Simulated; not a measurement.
Single-point calculation of AlInSb₂

- system: AlInSb₂ (Pm, 4 atoms in the cell)
- method: DFT r2SCAN, scalar-relativistic, plane waves, PAW, no spin polarisation

The structure derives from a Materials Project entry. It belongs to a series of runs on one base structure; here: atom 3 (Sb) moved by (-0.600, +0.300) A along y and z. Figures and captions count atoms from 1; the log counts them from 0 in places.

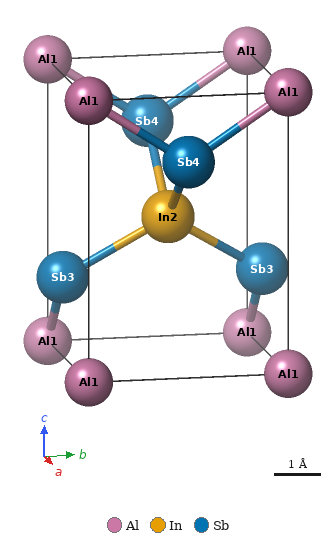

*The input geometry (ball-and-stick view of the cell of the calculation, set on other vectors, seen slightly off an axis; atoms are numbered from 1 in the order of the input). An atom can appear more than once, as a periodic image.*

The input
```yaml
crystal:
  lattice:
    - [4.4978524244, 0.0, 0.0]
    - [0.0, 4.4978524244, 0.0]
    - [0.0, 0.0, 6.3580304313]
  atoms:
    - { symbol: Al, position: [0.0, 0.0, 0.0] }
    - { symbol: In, position: [0.5, 0.5, 0.5] }
    - { symbol: Sb, position: [0.0, 0.3666030044, 0.2802161983] }
    - { symbol: Sb, position: [0.5, 0.0, 0.7669682251] }
basis:
  ecutwfc: 500
kpoints:
  mp_grid: { grid: [6, 6, 4] }
hamiltonian:
  xc: r2scan
scf:
  occupations: { method: gaussian, width: 0.05 }
output:
  forces: true
  stress: true
  eigenvalues: true
  write_density: true
  write_potential: true
  elf: true
  volumetric_format: npy
```

Command:
```bash
dft run input.yaml --threads 2 --pin off --max-ram 5120MiB --backend cpu --events-out ev --progress --plain --runs-dir out
```

The program's output
```
Engine: dft, aarch64-unknown-linux-gnu
Pseudopotentials: kind: paw
Pseudopotential: Al, paw, valence charge 3, recommended cutoff 500 eV (meta_gga), Al.paw
Pseudopotential: In, paw, valence charge 13, recommended cutoff 500 eV (meta_gga), In.paw
Pseudopotential: Sb, paw, valence charge 15, recommended cutoff 500 eV (meta_gga), Sb.paw
Functional definition: r2SCAN
  parameter k0 = 0.174
  parameter k1 = 0.065
  parameter a1 = 4.9479
  exchange = r2scan_x(k0 = k0, k1 = k1, a1 = a1)
  correlation = r2scan_c
Crystal: 4 atoms, lattice volume = 128.627 Å³
Basis set: ecut = 500 eV, 3299 PW (Γ), exchange–correlation on 144×144×192 points (64 copies of the dense FFT grid, shifted against one another)
Bands: 28, of which v1, the nominal top of the filled ones, is band 23 counted from 1 (22 counted from 0)
Symmetry: 2 space group operations
Space group: Pm (ITA 6), of the structure as read, at distance tolerance 5.0e-5 Å
k-points: 56 of 144 (time reversal used)
Non-local potential: Al, projectors of the file, l = 0: 2, l = 1: 2, l = 2: 1
Non-local potential: In, projectors of the file, l = 0: 2, l = 1: 2, l = 2: 2, l = 3: 2
Non-local potential: Sb, projectors of the file, l = 0: 2, l = 1: 2, l = 2: 2, l = 3: 2
PAW form: soft (Blöchl's): semilocal exchange-correlation on the pseudo side does not see the compensation charge
PAW frozen core: Al, regenerated for the run's functional (the file was generated under x = pbe(κ = 0.804, μ = 0.2195149727645171), c = pbe(β = 0.06672455060314922))
PAW frozen core: In, regenerated for the run's functional (the file was generated under x = pbe(κ = 0.804, μ = 0.2195149727645171), c = pbe(β = 0.06672455060314922))
PAW frozen core: Sb, regenerated for the run's functional (the file was generated under x = pbe(κ = 0.804, μ = 0.2195149727645171), c = pbe(β = 0.06672455060314922))
PAW one-centre angular grid: Al, 302 points (default); XC on 160 Gauss nodes
PAW one-centre angular grid: In, 590 points (default); XC on 289 of its mesh's 2783 points in the sphere
PAW one-centre angular grid: Sb, 590 points (default); XC on 160 Gauss nodes
Initial density: superposition of atomic densities (neutral atoms: chi_scale 0, normalization atom), corrected by the library's trained network
Initial wavefunctions: pseudopotential atomic-orbital guess
Functional: x = r2scan, c = r2scan; τ floored in thin density (d = 2e-4 eV/Å³)
SCF iter   1: F=—  HF=-19150.462389 eV  |F-HF|=—  |Δ(HF+E_count)|=         —  Δρ=5.49e-3  dr2=2.91e-2  dr2_τ=1.40e-2  ethr=1.77e-3  ⟨swp⟩=8.0  Hψ=7994  notcnv=0
preconditioner: auto → Resta (q_TF=auto, 2.299 Å⁻¹)  ε∞=2.9  [insulator: Δε(μ)=0.644 eV  Ē_g=11.962 eV  σ=0.050 eV  W_gap=1.00  n_scr=28 (ndim 8)  ℏωp=16.7 eV  f_vac=0.047  D(μ)=0.00/eV (n_scr^D=0)  ε∞_Penn≈2.9]
SCF iter   2: F=—  HF=-19150.482259 eV  |F-HF|=—  |Δ(HF+E_count)|=   1.99e-2  Δρ=2.46e-3  dr2=6.63e-3  dr2_τ=1.02e-4  ethr=6.34e-5  ⟨swp⟩=2.0  Hψ=2968  notcnv=0  defer=56
SCF iter   3: F=—  HF=-19150.481808 eV  |F-HF|=—  |Δ(HF+E_count)|=   4.51e-4  Δρ=6.52e-4  dr2=4.43e-4  dr2_τ=1.38e-5  ethr=1.44e-5  ⟨swp⟩=2.0  Hψ=1826  notcnv=0  defer=56
SCF iter   4: F=—  HF=-19150.481857 eV  |F-HF|=—  |Δ(HF+E_count)|=   4.89e-5  Δρ=1.15e-4  dr2=2.39e-5  dr2_τ=6.56e-7  ethr=9.64e-7  ⟨swp⟩=2.0  Hψ=1960  notcnv=0  defer=56
SCF iter   5: F=—  HF=-19150.481869 eV  |F-HF|=—  |Δ(HF+E_count)|=   1.20e-5  Δρ=3.51e-5  dr2=2.27e-6  dr2_τ=4.06e-8  ethr=5.20e-8  ⟨swp⟩=2.0  Hψ=1959  notcnv=0  defer=56
SCF iter   6: F=—  HF=-19150.481870 eV  |F-HF|=—  |Δ(HF+E_count)|=   8.90e-7  Δρ=1.03e-5  dr2=1.46e-7  dr2_τ=3.39e-9  ethr=4.93e-9  ⟨swp⟩=2.0  Hψ=2240  notcnv=0  defer=56
SCF iter   7: F=-19150.481870 eV  HF=-19150.481870 eV  |F-HF|=1.34e-9  |Δ(HF+E_count)|=   9.13e-8  Δρ=2.28e-6  dr2=9.40e-9  dr2_τ=3.99e-10  ethr=2.17e-10  ⟨swp⟩=15.1  Hψ=11874  notcnv=0
SCF 1 converged in 7 iterations: F = -19150.481870 eV  dr2 = 9.40e-9
  greatest PAW one-centre occupation: 0.993 electrons in one spin orbital (limit 2), on the Sb atom at site 2 (counted from 0), in its partial waves of l = 2
```

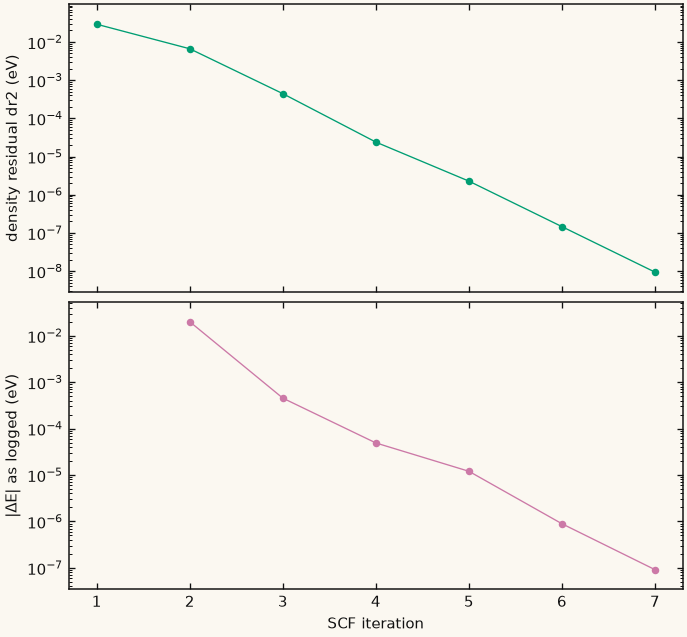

*Convergence of the self-consistent field: density residual dr2 and size of the energy change against the SCF iteration.*

The residual falls at every step.

```
SCF converged after 7 iterations
Free energy (F): -19150.481870 eV
Harris-Foulkes:  -19150.481870 eV  (|F-HF|=1.34e-9)
Internal energy: -19150.481870 eV  (E = F + TS)
E sigma→0 (E₀):  -19150.481870 eV
Fermi energy:    7.027158 eV
--- Per-component energies (eV) ---
  E_band       = -510.203849
  E_kinetic    = 679.136776
  E_local      = -5427.355317  (includes V_loc(G=0)·N_el)
  E_nonlocal   = 1105.963688
  E_hartree    = 2393.717303
  E_xc         = -491.148785
  E_vxc        = -341.577604  (∫ρ·V_xc dr)
  E_paw        = -13864.833564  (= ΣΔE_a)
  E_vpaw       = -1336.208075  (= ΣTr[D̂ρ^β])
  E_aug_tail   = 0.000006  (compensation charges beyond the density's cutoff)
  E_vtau       = 22.404787  (kinetic-family band-sum trace: ∫τ·v_τ [+ j·A + Jᵃ·Aᵃ] dr)
  E_ewald      = -3547.879489
  E_core_change = 1.917512  (= ΣΔE_core)
  E_smearing   = -0.000000  (= −TS)
  E_closure    = 0.000000  (closes the sum)
  Σ components = -19150.481870   (vs F -19150.481870, Δ=0.00e0)
--- Forces (eV/Å), atoms counted from 1 ---
  atom   1  Al     0.00000000    -1.98927151    -0.85732130
  atom   2  In     0.00000000     0.13413720     0.50274772
  atom   3  Sb     0.00000000     2.13459578    -0.12823893
  atom   4  Sb     0.00000000    -0.27946268     0.48282056
  max |Σ_I F_I| component: 8.05e-6 eV/Å
--- Stress (GPa, compression-positive) ---
        2.030276       0.000000       0.000000
        0.000000       1.392095       2.900885
        0.000000       2.900887       3.203294
  P = ⅓ Tr σ = 2.2086 GPa (22.086 kbar)
--- Band table (eV; the first three rows and the last of 56) ---
  k-point 0: bands = ["-22.7509", "-22.7382", "-22.7300", "-22.7137", "-22.7047", "-22.6681", "-22.6552", "-22.5712", "-22.5681", "-22.5664", "-8.7792", "-8.7047", "-8.6738", "-8.6231", "-8.6153", "-4.6920", "-2.6025", "0.4628", "3.9570", "4.5216", "5.7948", "6.1965", "6.7042", "7.3694", "7.7174", "8.6344", "9.5066", "9.7549"]
  k-point 1: bands = ["-22.7509", "-22.7381", "-22.7300", "-22.7137", "-22.7047", "-22.6681", "-22.6552", "-22.5712", "-22.5681", "-22.5664", "-8.7799", "-8.7048", "-8.6739", "-8.6228", "-8.6153", "-4.5017", "-3.0982", "1.2187", "4.1682", "4.4692", "4.8522", "5.6707", "6.2056", "7.9320", "8.2995", "8.6784", "9.2533", "10.5677"]
  k-point 2: bands = ["-22.7509", "-22.7381", "-22.7300", "-22.7137", "-22.7047", "-22.6681", "-22.6553", "-22.5712", "-22.5681", "-22.5664", "-8.7806", "-8.7050", "-8.6741", "-8.6225", "-8.6153", "-4.0904", "-3.7425", "2.5062", "3.0950", "4.6480", "4.9463", "5.0099", "5.8211", "8.0330", "8.4175", "9.0761", "9.2519", "12.0109"]
  k-point 55: bands = ["-22.7496", "-22.7393", "-22.7271", "-22.7115", "-22.7060", "-22.6663", "-22.6570", "-22.5681", "-22.5677", "-22.5675", "-8.7631", "-8.7344", "-8.6603", "-8.6359", "-8.6047", "-2.6979", "-2.6118", "0.4698", "1.0523", "3.0802", "3.3422", "4.0376", "4.1056", "9.4290", "9.7075", "10.5674", "10.8809", "11.4595"]
```

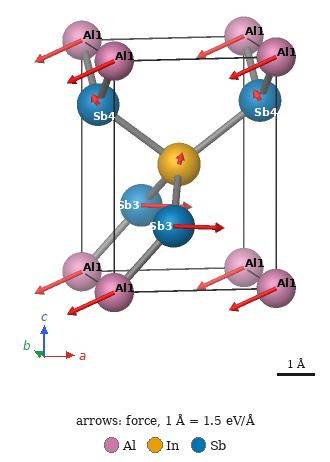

*Forces on the atoms as red arrows (ball-and-stick view of the cell of the calculation, set on other vectors, seen slightly off an axis; atoms are numbered from 1 in the order of the input).*

The largest act on Al1 (2.17 eV/Å); Sb3 (2.14 eV/Å). The geometry is not a stationary point of this energy.

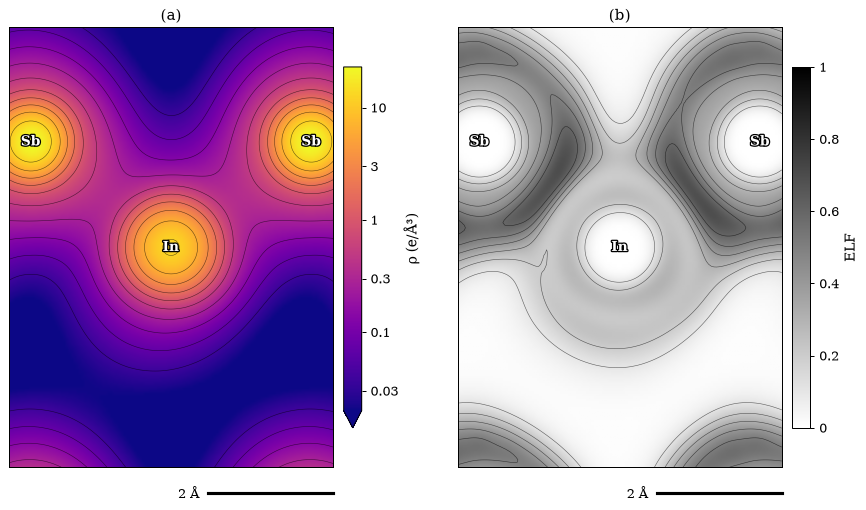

*(a) valence electron density; (b) electron localisation function on the (010) plane of the conventional cell.*

Atoms in the plane: In and Sb. In–Sb (2.82 Å): ρ is about 0.36 e/Å³ halfway; the ELF peaks at about 0.70 between the atoms. Away from the nuclei the density in this plane falls to 0.01 e/Å³ at its lowest. The fields are those of the smooth PAW valence density.

Results in brief

```csv
quantity,value
outcome,converged
space group (tolerance 0.01 Å),Pm (6)
electrons treated,46
free energy,−19150.4819 eV
Fermi energy,7.027 eV
gap on the k-point mesh,0.65 eV
pressure,2.21 GPa
largest force (length of the vector),2.166 eV/Å
hardware,"2 threads of Arm Neoverse V1, 24 GiB of memory available, shared host"
wall time,31 s (CPU time 62 s)
peak memory,0.67 GiB
```
